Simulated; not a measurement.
# C₃H₄OSi: single points with varied inputs, part 2 of 2

Gaussian basis; the settings change from run to run. Earlier steps stand in the parts before.

## 7. HSE06/def2-SVP

Options: atoms shaken by 0.03 Å, a point charge of -1.00 e beside it, D4 dispersion.

Input file in.yaml:

```yaml
crystal:
  periodic: [false, false, false]
  atoms:
    - {symbol: C, position_ang: [0.966689, 1.539591, -1.335589]}
    - {symbol: C, position_ang: [0.351795, 0.711690, -0.659965]}
    - {symbol: C, position_ang: [-0.263033, -0.235372, 0.097081]}
    - {symbol: O, position_ang: [-1.512228, -0.850608, 0.075702]}
    - {symbol: Si, position_ang: [-0.678277, -1.380631, 1.298293]}
    - {symbol: H, position_ang: [0.878386, 2.647601, -1.154889]}
    - {symbol: H, position_ang: [1.584811, 1.314381, -2.203478]}
    - {symbol: H, position_ang: [-0.179633, -2.807293, 1.264326]}
    - {symbol: H, position_ang: [-1.114228, -0.995114, 2.693861]}
basis:
  gaussian: {orbitals: def2-SVP, point_charges: [{charge: -1.00, position_ang: [5.985, 0.119, -0.158]}]}
hamiltonian: {xc: {name: HSE06}, dispersion: d4}
```

On the command line:

```bash
> dft run in.yaml --threads 2 --pin off --events-out ev --progress --plain --max-ram 4352MiB
```

Standard output:

```text
Functional definition: HSE06
  name "HSE06"
  cite "Heyd, Scuseria & Ernzerhof, J. Chem. Phys. 118, 8207 (2003) doi:10.1063/1.1564060"
  cite "Krukau, Vydrov, Izmaylov & Scuseria, J. Chem. Phys. 125, 224106 (2006) doi:10.1063/1.2404663"
  cite "Heyd & Scuseria, J. Chem. Phys. 120, 7274 (2004) doi:10.1063/1.1668634"
  cite "Ernzerhof & Perdew, J. Chem. Phys. 109, 3313 (1998) doi:10.1063/1.476928"
  cite "Perdew, Burke & Ernzerhof, Phys. Rev. Lett. 77, 3865 (1996) doi:10.1103/PhysRevLett.77.3865"
  parent pbe
  parameter a = 0.25
  parameter omega = 0.11/bohr
  # The whole range is PBE's own exchange, as in plane waves. The composition of these papers is wPBEh.
  exchange = pbe_x - a*pbe_x_sr(omega) + a*exact_x_sr(omega)
  correlation = pbe_c
1045 factors; their error is unknown
87 factors; integrals over basis functions are off by at most 3.9e-7 eV
mean field evaluation 1: about -13074.9095 eV, gradient 5.0e1 eV
mean field evaluation 2: about -13068.9067 eV, gradient 7.2e1 eV
mean field evaluation 4: about -13080.7719 eV, gradient 6.0e0 eV
mean field evaluation 8: about -13080.8631 eV, gradient 1.1e-1 eV
mean field evaluation 16: about -13080.9146 eV, gradient 2.5e-5 eV
mean field -13080.91461293 eV, -480.7147454630 hartree, gradient 2.5e-5 eV, S^2 0.000000; 0 other end points of the search recorded, 0 dependent functions left out
reference -13080.91464830 eV, -480.7147467627 hartree; 22, 22 occupied and 72, 72 virtual orbitals, 1045 factors
Total energy: -13081.05507150 eV, -480.7199072201 hartree
```

It took 1.2 s on 2 threads of Arm Neoverse V2, shared host.

## 8. B3LYP/def2-SVP

Set apart from the defaults: charge -1, multiplicity 2, density fitting with def2-universal-jkfit, high accuracy.

Input file in.yaml:

```yaml
crystal:
  periodic: [false, false, false]
  atoms:
    - {symbol: C, position_ang: [0.971154, 1.565532, -1.375928]}
    - {symbol: C, position_ang: [0.341296, 0.679565, -0.657546]}
    - {symbol: C, position_ang: [-0.231625, -0.200397, 0.089244]}
    - {symbol: O, position_ang: [-1.517253, -0.811963, 0.021449]}
    - {symbol: Si, position_ang: [-0.646096, -1.391827, 1.338454]}
    - {symbol: H, position_ang: [0.890114, 2.628194, -1.164845]}
    - {symbol: H, position_ang: [1.592520, 1.274206, -2.218204]}
    - {symbol: H, position_ang: [-0.189942, -2.795355, 1.270826]}
    - {symbol: H, position_ang: [-1.121668, -0.994254, 2.679451]}
basis:
  gaussian: {orbitals: def2-SVP, fitting: {mean_field: def2-universal-jkfit}}
total_charge: -1
magnetization: {spin_polarized: true, initial_magnetization: 1}
hamiltonian: {xc: {name: B3LYP}}
accuracy: high
```

Launched as before.

Standard output:

```text
Functional definition: B3LYP
  name "B3LYP"
  cite "Stephens, Devlin, Chabalowski & Frisch, J. Phys. Chem. 98, 11623 (1994) doi:10.1021/j100096a001"
  cite "Becke, Phys. Rev. A 38, 3098 (1988) doi:10.1103/PhysRevA.38.3098"
  cite "Lee, Yang & Parr, Phys. Rev. B 37, 785 (1988) doi:10.1103/PhysRevB.37.785"
  cite "Vosko, Wilk & Nusair, Can. J. Phys. 58, 1200 (1980) doi:10.1139/p80-159"
  parameter a0 = 0.2
  parameter ax = 0.72
  parameter ac = 0.81
  exchange = (1 - a0 - ax)*slater_x + ax*b88_x + a0*exact_x
  correlation = (1 - ac)*vwn_rpa_c + ac*lyp_c
502 factors; integrals over basis functions are off by at most 3.5e-1 eV
mean field evaluation 1: about -13083.9807 eV, gradient 3.4e1 eV
mean field evaluation 2: about -13032.4331 eV, gradient 8.3e1 eV
mean field evaluation 4: about -13090.4107 eV, gradient 1.0e1 eV
mean field evaluation 8: about -13090.9988 eV, gradient 7.8e-1 eV
mean field evaluation 16: about -13091.0057 eV, gradient 1.7e-3 eV
mean field evaluation 32: about -13089.9513 eV, gradient 6.7e0 eV
mean field -13091.00572778 eV, -481.0855870934 hartree, gradient 4.9e-8 eV, S^2 0.755971; 5 other end points of the search recorded, 0 dependent functions left out
reference -13091.00577181 eV, -481.0855887115 hartree; 23, 22 occupied and 71, 72 virtual orbitals, 502 factors
Total energy: -13091.00577181 eV, -481.0855887115 hartree
```

Run time: 5.5 s. Hardware: 2 threads of Arm Neoverse V2, shared host.

⟨S²⟩ 0.756.

## 9. LC-wPBE/6-31G

This run has the search for lower states set to off.

Edit in.yaml of step 8 so:

```diff
@@ -13,6 +13,5 @@
 basis:
-  gaussian: {orbitals: def2-SVP, fitting: {mean_field: def2-universal-jkfit}}
-total_charge: -1
-magnetization: {spin_polarized: true, initial_magnetization: 1}
-hamiltonian: {xc: {name: B3LYP}}
-accuracy: high
+  gaussian: {orbitals: 6-31G}
+hamiltonian: {xc: {name: LC-wPBE}}
+scf: {lower_state_search: off}
+output: {forces: true}
```

Same command.

Standard output:

```text
Functional definition: LC-wPBE
  name "LC-wPBE"
  cite "Vydrov & Scuseria, J. Chem. Phys. 125, 234109 (2006) doi:10.1063/1.2409292"
  cite "Heyd & Scuseria, J. Chem. Phys. 120, 7274 (2004) doi:10.1063/1.1668634"
  cite "Ernzerhof & Perdew, J. Chem. Phys. 109, 3313 (1998) doi:10.1063/1.476928"
  cite "Perdew, Burke & Ernzerhof, Phys. Rev. Lett. 77, 3865 (1996) doi:10.1103/PhysRevLett.77.3865"
  parent pbe
  parameter omega = 0.4/bohr
  exchange = pbe_x_sr(omega) + exact_x_lr(omega)
  correlation = pbe_c
these checks for a lower state are left out or cut short: stability, starts, cluster_reference, orbital_swaps, neighbouring_geometries, increment
724 factors; integrals over basis functions are off by at most 2.5e-4 eV
320 factors; integrals over basis functions are off by at most 1.3e-5 eV
mean field evaluation 1: about -13083.8971 eV, gradient 4.0e1 eV
mean field evaluation 2: about -13083.5193 eV, gradient 4.8e1 eV
mean field evaluation 4: about -13087.7103 eV, gradient 1.9e0 eV
mean field evaluation 8: about -13087.7102 eV, gradient 1.5e-1 eV
mean field evaluation 16: about -13087.7103 eV, gradient 3.0e-5 eV
mean field -13087.71026319 eV, -480.9644810035 hartree, gradient 7.8e-6 eV, S^2 0.000000; 0 other end points of the search recorded, 0 dependent functions left out
the calculation of the forces begins
reference -13087.71026319 eV, -480.9644810037 hartree; 22, 22 occupied and 35, 35 virtual orbitals, 724 factors
Total energy: -13087.71026319 eV, -480.9644810037 hartree
Atom 0 at     0.971154     1.565532    -1.375928 Å, force     0.077355     0.164720    -0.160114 eV/Å
Atom 1 at     0.341296     0.679565    -0.657546 Å, force     0.204937    -0.024057     0.163353 eV/Å
Atom 2 at    -0.231625    -0.200397     0.089244 Å, force     0.744644     1.051682    -0.845886 eV/Å
Atom 3 at    -1.517253    -0.811963     0.021449 Å, force    -2.392645     0.632057    -2.399032 eV/Å
Atom 4 at    -0.646096    -1.391827     1.338454 Å, force     1.285558    -1.777071     3.127914 eV/Å
Atom 5 at     0.890114     2.628194    -1.164845 Å, force     0.029359    -0.027558    -0.036084 eV/Å
Atom 6 at     1.592520     1.274206    -2.218204 Å, force    -0.015305     0.049469     0.018044 eV/Å
Atom 7 at    -0.189942    -2.795355     1.270826 Å, force     0.091980    -0.148491    -0.023700 eV/Å
Atom 8 at    -1.121668    -0.994254     2.679451 Å, force    -0.025884     0.079249     0.155505 eV/Å
Dipole moment:     0.364539    -0.130680     0.407242 e Å
Checks for a lower state left out: stability, starts, cluster_reference, orbital_swaps, neighbouring_geometries, increment
```

Wall time 1 s (2 threads of Arm Neoverse V2, shared host).

Largest force 3.820 eV/Å, dipole 2.70 D.

## 10. revPBE/x2c-TZVPPall

Set apart from the defaults: coordinates scaled by 1.25, D3(BJ) with three-body dispersion, high accuracy.

Input file in.yaml:

```yaml
crystal:
  periodic: [false, false, false]
  atoms:
    - {symbol: C, position_ang: [1.213942, 1.956915, -1.719909]}
    - {symbol: C, position_ang: [0.426620, 0.849457, -0.821933]}
    - {symbol: C, position_ang: [-0.289532, -0.250496, 0.111554]}
    - {symbol: O, position_ang: [-1.896566, -1.014954, 0.026812]}
    - {symbol: Si, position_ang: [-0.807620, -1.739784, 1.673067]}
    - {symbol: H, position_ang: [1.112643, 3.285242, -1.456057]}
    - {symbol: H, position_ang: [1.990650, 1.592758, -2.772755]}
    - {symbol: H, position_ang: [-0.237428, -3.494193, 1.588532]}
    - {symbol: H, position_ang: [-1.402085, -1.242817, 3.349313]}
basis:
  gaussian: {orbitals: x2c-TZVPPall}
hamiltonian: {xc: {name: revPBE}, dispersion: d3bjatm}
accuracy: high
output: {forces: true}
```

The command is unchanged.

Standard output:

```text
Functional definition: revPBE
  name "revPBE"
  cite "Zhang & Yang, Phys. Rev. Lett. 80, 890 (1998) doi:10.1103/PhysRevLett.80.890"
  cite "Perdew, Burke & Ernzerhof, Phys. Rev. Lett. 77, 3865 (1996) doi:10.1103/PhysRevLett.77.3865"
  parameter kappa = 1.245
  parameter beta = 0.06672455060314922
  exchange = pbe_x(kappa = kappa, mu = beta*pi^2/3)
  correlation = pbe_c(beta = beta)
3765 factors; integrals over basis functions are off by at most 1.7e-8 eV
mean field evaluation 1: about -13097.7333 eV, gradient 6.3e1 eV
mean field evaluation 2: about -12877.1633 eV, gradient 2.3e2 eV
mean field evaluation 4: about -13096.8384 eV, gradient 6.8e1 eV
mean field evaluation 8: about -13107.5990 eV, gradient 2.7e0 eV
mean field evaluation 16: about -13107.6102 eV, gradient 6.1e-3 eV
mean field -13107.61018834 eV, -481.6957897643 hartree, gradient 4.2e-8 eV, S^2 0.000000; 0 other end points of the search recorded, 0 dependent functions left out
the calculation of the forces begins
reference -13107.61019404 eV, -481.6957899735 hartree; 22, 22 occupied and 200, 200 virtual orbitals, 3765 factors
Total energy: -13108.03429649 eV, -481.7113754513 hartree
Relativity: scalar
Atom 0 at     1.213942     1.956915    -1.719909 Å, force    -1.621822    -2.297508     1.866393 eV/Å
Atom 1 at     0.426620     0.849457    -0.821933 Å, force    -0.228367    -0.458372     0.428251 eV/Å
Atom 2 at    -0.289532    -0.250496     0.111554 Å, force     0.580368     2.201529    -2.434290 eV/Å
Atom 3 at    -1.896566    -1.014954     0.026812 Å, force     4.363500     0.345023     2.438951 eV/Å
Atom 4 at    -0.807620    -1.739784     1.673067 Å, force    -0.768226     1.700788    -2.678240 eV/Å
Atom 5 at     1.112643     3.285242    -1.456057 Å, force     0.184850    -4.297037    -0.661272 eV/Å
Atom 6 at     1.990650     1.592758    -2.772755 Å, force    -2.533476     0.940281     3.410297 eV/Å
Atom 7 at    -0.237428    -3.494193     1.588532 Å, force    -0.835504     2.570295     0.095530 eV/Å
Atom 8 at    -1.402085    -1.242817     3.349313 Å, force     0.858677    -0.704998    -2.465621 eV/Å
Dipole moment:     0.333886    -0.166201     0.432450 e Å
```

Run time: 14 s. Hardware: 2 threads of Arm Neoverse V2, shared host; peak memory 1 GiB.

Largest force 5.011 eV/Å, dipole 2.74 D.

## 11. The runs in one table

```tsv
level	charge	multiplicity	geometry	functions	energy (eV)	time
PBE0/def2-TZVP	0	1	shaken	185	-13087.411	2.2 s
wB97X-V/def2-TZVPP	0	1	shaken	222	-13096.357	11 s
HSE06/def2-TZVPP	-1	2	shaken, point charge	222	-13095.708	10 s
SVWN5/def2-SVPD	0	1	shaken	139	-13014.218	1.2 s
RPBE/def2-mTZVPP	0	1	shaken	128	-13094.429	1.1 s
HSE06/def2-SVP	0	1	shaken, point charge	94	-13081.055	1.2 s
B3LYP/def2-SVP	-1	2	relaxed	94	-13091.006	5.5 s
LC-wPBE/6-31G	0	1	relaxed	57	-13087.710	1 s
revPBE/x2c-TZVPPall	0	1	scaled	222	-13108.034	14 s
```

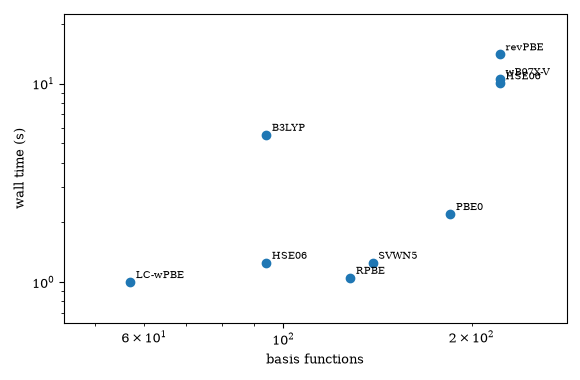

Wall time against the number of basis functions (shared host).

## 12. Results

This closing draws on all 2 parts.

| quantity | value |
| --- | --- |
| runs | 9 |
| quickest | LC-wPBE/6-31G, 1 s |
| slowest | revPBE/x2c-TZVPPall, 14 s |

What this shows: The runs differ in state or geometry as well as level, so their energies can't be set against each other. Run time spans a factor of 14, from LC-wPBE/6-31G to revPBE/x2c-TZVPPall. The jobs differ in tasks and options as well as level. At the PBE0-D4/def2-TZVP geometry and in the same state, runs without warnings or point charges leave forces up to 3.82 eV/Å (LC-wPBE/6-31G), against 7.0 eV/Å where the atoms were moved.
